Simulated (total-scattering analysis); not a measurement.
# Structure factor of aqueous CsCl, 2.0 mol/kg

Aqueous CsCl, 2.0 mol/kg at 300 K, in a periodic box of 922 atoms; classical molecular dynamics, Joung-Cheatham ions (J. Phys. Chem. B 112, 9020 (2008)); SPC/E water (Berendsen, Grigera and Straatsma, J. Phys. Chem. 91, 6269 (1987)). The density is 1.24 g/cm³. All curves are averages over 12.5 ps.

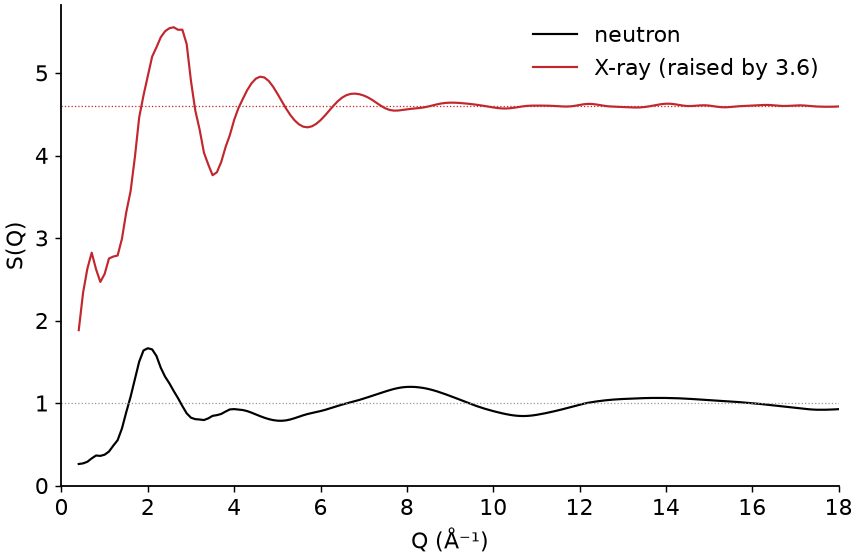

The X-ray curve is highest at Q = 2.56 Å⁻¹ (S ≈ 2.0), the neutron curve at 2.03 Å⁻¹ (S ≈ 1.7). The two differ because they weigh the pairs of atoms differently: O–O counts for 40 % with X-rays (at Q = 0, by the numbers of electrons) and 9 % with neutrons, H–H for 3 % and 46 %. For neutrons all hydrogen is taken as deuterium. A peak at 2.56 Å⁻¹, the first clear one of the X-ray curve, means a repeat length of 2π/2.56 = 2.45 Å. S(Q) may fall below zero in this (Faber–Ziman) form, because a smooth part from the difference between the atoms, ⟨f²⟩ − ⟨f⟩², is taken off first.

| pair (the largest shares) | share for X-rays at Q = 0 (%) | share for neutrons (%) |
| --- | --- | --- |
| H–H | 2.5 | 45.9 |
| O–O | 40.1 | 8.7 |
| O–H | 20.1 | 39.9 |
| Cs–O | 20.2 | 0.6 |
| Cl–O | 6.2 | 1.0 |
| Cs–H | 5.0 | 1.4 |

Values given without a source come from calculations.

The run (LAMMPS, dynamics of 21800 steps in all, Cs11H600Cl11O300, 922 atoms) took 86 s on 1 thread of Arm Neoverse V1, shared host.
